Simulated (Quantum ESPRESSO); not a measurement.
## ZrO2 (Cubic zirconia): phonon frequency against volume, with a fit

By how much does an optical zone-centre mode of ZrO2 (Cubic zirconia) shift under hydrostatic pressure?

Program: Quantum ESPRESSO 7.5. Level of theory: DFT PBE, scalar-relativistic, plane waves, PseudoDojo norm-conserving pseudopotentials. Results are calculated unless marked as measured.

The database entry behind the starting cell differs from later determinations by our own check (about 0.5 % short), so it need not match the best structure at ambient conditions.

**1. The relaxed structure**

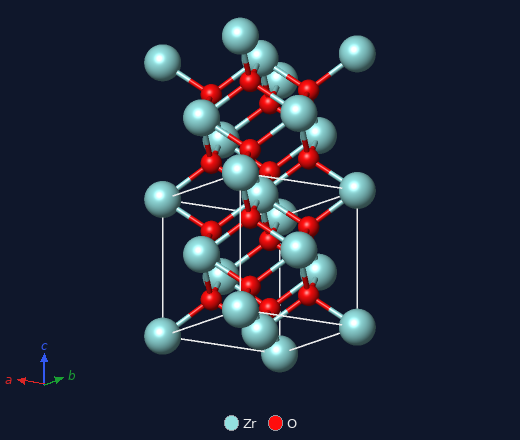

Start, viewed from a free direction; zirconium light teal, oxygen red. 1×1×2 cells are drawn. This picture shows the conventional cell, with its axes. Some periodic images of atoms are drawn too.

Structure file:

```cif
data_structure
_symmetry_space_group_name_H-M 'Fm-3m'
_symmetry_Int_Tables_number 225
_cell_length_a 5.1131
_cell_length_b 5.1131
_cell_length_c 5.1131
_cell_angle_alpha 90.000
_cell_angle_beta 90.000
_cell_angle_gamma 90.000
_cell_volume 133.67
loop_
_atom_site_label
_atom_site_type_symbol
_atom_site_symmetry_multiplicity
_atom_site_Wyckoff_symbol
_atom_site_fract_x
_atom_site_fract_y
_atom_site_fract_z
_atom_site_occupancy
Zr1 Zr 4 a 0.00000 0.00000 0.00000 1
O1 O 8 c 0.75000 0.25000 0.75000 1
```

This is the cell after its relaxation at this level of theory, not the database cell from which that began.

**2. Runs at several volumes**

The relaxed cell is scaled uniformly; in this structure symmetry fixes all atoms, so nothing has to be relaxed anew. Each volume gets a ground state and a response at Γ. The mode followed is the highest one without the macroscopic field, of symmetry T2g; longitudinal polar modes lie higher. Cutoff 92 Ry, k mesh 8×8×8.

From the response at V/V₀ = 0.94:

The program printed:

```text
[banners, grids, parts of the stress and lines that vanish by symmetry left out]
Program PHONON v.7.5
     Reading xml data from directory:

[...]
Exchange-correlation= PBE
                           (   1   4   3   4   0   0   0)
[...]
kinetic-energy cut-off    =      92.0000  Ry
     charge density cut-off    =     368.0000  Ry
     convergence threshold     =      1.0E-18
[...]
Exchange-correlation= PBE
                           (   1   4   3   4   0   0   0)
[...]
q = (   0.0000000   0.0000000   0.0000000 )
     49 Sym.Ops. (with q -> -q+G )
     G cutoff =  417.5446  (  25269 G-vectors)     FFT grid: ( 45, 45, 45)
     number of k points=    29
[...]
Mode symmetry, O_h (m-3m)  point group:
[...]
Dielectric constant
[...]
End of electric fields calculation
          Dielectric constant in cartesian axis
          (       5.701580137      -0.000000000      -0.000000000 )
          (      -0.000000000       5.701580137       0.000000000 )
          (      -0.000000000       0.000000000       5.701580137 )
          Effective charges (d Force / dE) in cartesian axis without acoustic sum rule applied (asr)
           atom    1  Zr    Mean Z*:        5.76190
      Ex  (        5.76190       -0.00000       -0.00000 )
      Ey  (       -0.00000        5.76190        0.00000 )
      Ez  (       -0.00000        0.00000        5.76190 )
           atom    2  O     Mean Z*:       -2.88080
      Ex  (       -2.88080       -0.00000       -0.00000 )
      Ey  (       -0.00000       -2.88080       -0.00000 )
      Ez  (       -0.00000       -0.00000       -2.88080 )
           atom    3  O     Mean Z*:       -2.88080
      Ex  (       -2.88080       -0.00000       -0.00000 )
      Ey  (       -0.00000       -2.88080       -0.00000 )
      Ez  (       -0.00000       -0.00000       -2.88080 )
          Effective charges Sum: Mean:        0.00030
[...]
Effective charges (d Force / dE) in cartesian axis with asr applied:
           atom    1  Zr    Mean Z*:        5.76180
[...]
atom    2  O     Mean Z*:       -2.88090
[...]
atom    3  O     Mean Z*:       -2.88090
[...]
Representation #   1 modes #   1   2   3
[...]
End of self-consistent calculation
     Convergence has been achieved
     Representation #   2 modes #   4   5   6
[...]
End of self-consistent calculation
     Convergence has been achieved
     Representation #   3 modes #   7   8   9
[...]
End of self-consistent calculation
     Convergence has been achieved
[...]
Dielectric constant in cartesian axis
          (       5.701580137      -0.000000000      -0.000000000 )
          (      -0.000000000       5.701580137       0.000000000 )
          (      -0.000000000       0.000000000       5.701580137 )
          Effective charges (d Force / dE) in cartesian axis without acoustic sum rule applied (asr)
           atom    1  Zr    Mean Z*:        5.76190
      Ex  (        5.76190       -0.00000       -0.00000 )
      Ey  (       -0.00000        5.76190        0.00000 )
      Ez  (       -0.00000        0.00000        5.76190 )
           atom    2  O     Mean Z*:       -2.88080
      Ex  (       -2.88080       -0.00000       -0.00000 )
      Ey  (       -0.00000       -2.88080       -0.00000 )
      Ez  (       -0.00000       -0.00000       -2.88080 )
           atom    3  O     Mean Z*:       -2.88080
      Ex  (       -2.88080       -0.00000       -0.00000 )
      Ey  (       -0.00000       -2.88080       -0.00000 )
      Ez  (       -0.00000       -0.00000       -2.88080 )
          Effective charges Sum: Mean:        0.00030
[...]
Effective charges (d Force / dE) in cartesian axis with asr applied:
           atom    1  Zr    Mean Z*:        5.76180
[...]
atom    2  O     Mean Z*:       -2.88090
[...]
atom    3  O     Mean Z*:       -2.88090
[...]
q = (    0.000000000   0.000000000   0.000000000 )
[...]
freq (    1) =      -0.041696 [THz] =      -1.390841 [cm-1]
     freq (    2) =      -0.041696 [THz] =      -1.390841 [cm-1]
     freq (    3) =      -0.041696 [THz] =      -1.390841 [cm-1]
     freq (    4) =       8.619664 [THz] =     287.521057 [cm-1]
     freq (    5) =       8.619664 [THz] =     287.521057 [cm-1]
     freq (    6) =       8.619664 [THz] =     287.521057 [cm-1]
     freq (    7) =      18.085631 [THz] =     603.271707 [cm-1]
     freq (    8) =      18.085631 [THz] =     603.271707 [cm-1]
     freq (    9) =      18.085631 [THz] =     603.271707 [cm-1]
[...]
Mode symmetry, O_h (m-3m)  point group:
     freq (   1-   3) =         -1.4  [cm-1]   --> T_1u G_15  G_4- I
     freq (   4-   6) =        287.5  [cm-1]   --> T_1u G_15  G_4- I
     freq (   7-   9) =        603.3  [cm-1]   --> T_2g G_25' G_5+ R

   JOB DONE.
```

One volume, V/V₀ = 1.03, is held back as a test.

| V/V₀ | volume (Å³/atom) | pressure (GPa) | ω (cm⁻¹) |
| --- | --- | --- | --- |
| 0.94 | 10.471 | 16.67 | 603.27 |
| 0.97 | 10.805 | 7.68 | 576.09 |
| 1 | 11.139 | 0.00 | 550.50 |
| 1.03 | 11.474 | -6.57 | held back |
| 1.06 | 11.808 | -12.18 | 503.62 |

**3. The fit**

The mode Grüneisen parameter is γ = −d ln ω / d ln V.

| ln(V/V₀) | ln ω |
| --- | --- |
| -0.0619 | 6.4024 |
| -0.0305 | 6.3563 |
| 0.0000 | 6.3108 |
| 0.0583 | 6.2218 |

A straight line through these points has the slope -1.504, so γ = 1.50; at V/V₀ = 1.03 it predicts ω = exp(6.3100 − 0.0445) = 526.13 cm⁻¹.

A parabola of pressure against ln V through V/V₀ = 0.97, 1 and 1.03 gives the bulk modulus B = −dP/d ln V = 237 GPa at V₀. With ω₀ from the fitted line the pressure coefficient follows as dω/dP = γ ω₀ / B = 1.50 × 550.0 / 237 = 3.49 cm⁻¹/GPa.

**4. The run that was held back**

The program printed:

```text
[banners, grids, parts of the stress and lines that vanish by symmetry left out]
[banner, memory and clock lines left out]
Program PHONON v.7.5

[...]
Exchange-correlation= PBE
                           (   1   4   3   4   0   0   0)
[...]
kinetic-energy cut-off    =      92.0000  Ry
     charge density cut-off    =     368.0000  Ry
     convergence threshold     =      1.0E-18
[...]
Exchange-correlation= PBE
                           (   1   4   3   4   0   0   0)
[...]
q = (   0.0000000   0.0000000   0.0000000 )
     49 Sym.Ops. (with q -> -q+G )
     G cutoff =  443.7883  (  27581 G-vectors)     FFT grid: ( 45, 45, 45)
     number of k points=    29
[...]
Mode symmetry, O_h (m-3m)  point group:
[...]
Dielectric constant
[...]
End of electric fields calculation
          Dielectric constant in cartesian axis
          (       5.827134607       0.000000000       0.000000000 )
          (       0.000000000       5.827134607      -0.000000000 )
          (       0.000000000      -0.000000000       5.827134607 )
          Effective charges (d Force / dE) in cartesian axis without acoustic sum rule applied (asr)
           atom    1  Zr    Mean Z*:        5.74574
      Ex  (        5.74574        0.00000       -0.00000 )
      Ey  (       -0.00000        5.74574        0.00000 )
      Ez  (       -0.00000        0.00000        5.74574 )
           atom    2  O     Mean Z*:       -2.87270
      Ex  (       -2.87270       -0.00000       -0.00000 )
      Ey  (       -0.00000       -2.87270        0.00000 )
      Ez  (       -0.00000        0.00000       -2.87270 )
[...]
(       0.000000000      -0.000000000       5.827134607 )
          Effective charges (d Force / dE) in cartesian axis without acoustic sum rule applied (asr)
           atom    1  Zr    Mean Z*:        5.74574
      Ex  (        5.74574        0.00000       -0.00000 )
      Ey  (       -0.00000        5.74574        0.00000 )
      Ez  (       -0.00000        0.00000        5.74574 )
           atom    2  O     Mean Z*:       -2.87270
      Ex  (       -2.87270       -0.00000       -0.00000 )
      Ey  (       -0.00000       -2.87270        0.00000 )
      Ez  (       -0.00000        0.00000       -2.87270 )
           atom    3  O     Mean Z*:       -2.87270
      Ex  (       -2.87270       -0.00000       -0.00000 )
      Ey  (       -0.00000       -2.87270        0.00000 )
      Ez  (       -0.00000        0.00000       -2.87270 )
          Effective charges Sum: Mean:        0.00034
[...]
Effective charges (d Force / dE) in cartesian axis with asr applied:
           atom    1  Zr    Mean Z*:        5.74563
[...]
atom    2  O     Mean Z*:       -2.87281
[...]
atom    3  O     Mean Z*:       -2.87281
[...]
q = (    0.000000000   0.000000000   0.000000000 )
[...]
freq (    1) =      -0.018294 [THz] =      -0.610223 [cm-1]
     freq (    2) =      -0.018294 [THz] =      -0.610223 [cm-1]
     freq (    3) =      -0.018294 [THz] =      -0.610223 [cm-1]
     freq (    4) =       5.496129 [THz] =     183.331128 [cm-1]
     freq (    5) =       5.496129 [THz] =     183.331128 [cm-1]
     freq (    6) =       5.496129 [THz] =     183.331128 [cm-1]
     freq (    7) =      15.780292 [THz] =     526.373878 [cm-1]
     freq (    8) =      15.780292 [THz] =     526.373878 [cm-1]
     freq (    9) =      15.780292 [THz] =     526.373878 [cm-1]
[...]
Mode symmetry, O_h (m-3m)  point group:
     freq (   1-   3) =         -0.6  [cm-1]   --> T_1u G_15  G_4- I
     freq (   4-   6) =        183.3  [cm-1]   --> T_1u G_15  G_4- I
     freq (   7-   9) =        526.4  [cm-1]   --> T_2g G_25' G_5+ R
```

It gives 526.37 cm⁻¹ against the predicted 526.13 cm⁻¹, a miss of 0.2 cm⁻¹.

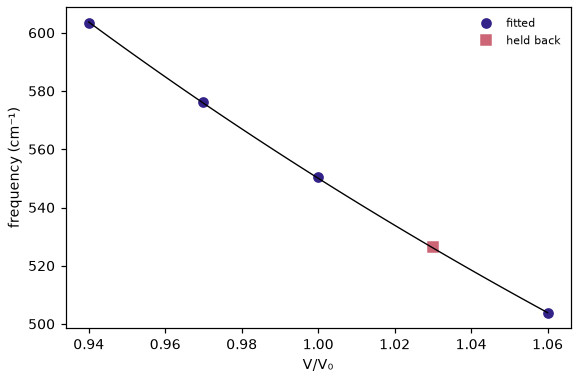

Frequency against volume, with the power-law fit.

**5. What came out**

- mode Grüneisen parameter: 1.504
- bulk modulus: 237 GPa
- pressure coefficient: 3.49 cm⁻¹/GPa

**Reading.** The highest optical mode of ZrO2 (Cubic zirconia) without the LO-TO term stiffens by 3.49 cm⁻¹ a GPa near the relaxed volume, with γ = 1.50. The power law meets all 5 runs within 0.09 %; between neighbouring volumes γ runs from 1.47 to 1.54. Such a coefficient turns a measured shift of this mode into a hydrostatic stress; uniaxial or biaxial stress splits the mode and needs deformation potentials. These are harmonic values at zero temperature for the structure held cubic, which a run at Γ can't show to be stable; the bulk modulus rests on three points.

Wall times in the study that this comes from, which may hold more runs than are used here (PBE, ZrO2, 3 atoms, k-mesh 8×8×8, cutoff 92 Ry), all on 4 MPI ranks of Intel Xeon Platinum 8375C at 2.90GHz (Ice Lake), shared host:

| program | run | runs | wall time |
| --- | --- | --- | --- |
| Quantum ESPRESSO's pw.x | SCF | 5 | 11 to 15 s each |
| Quantum ESPRESSO's ph.x | phonons by linear response | 5 | 3.1 to 3.4 min each |

Each time is that of one step. Some steps read the files of earlier runs, which need not all be listed here.

[Host names and launcher messages were left out of these logs when they were recorded.]

[Logs are printed without paths, hosts, clocks, repeated set-up lines and the standing remarks that a program may print on its own settings, such as how far it seeks lower states.]

[Hosts, paths, dates, database ids (printed as entryN), source tags and the programs' standing remarks are cut or masked in the printed files.]
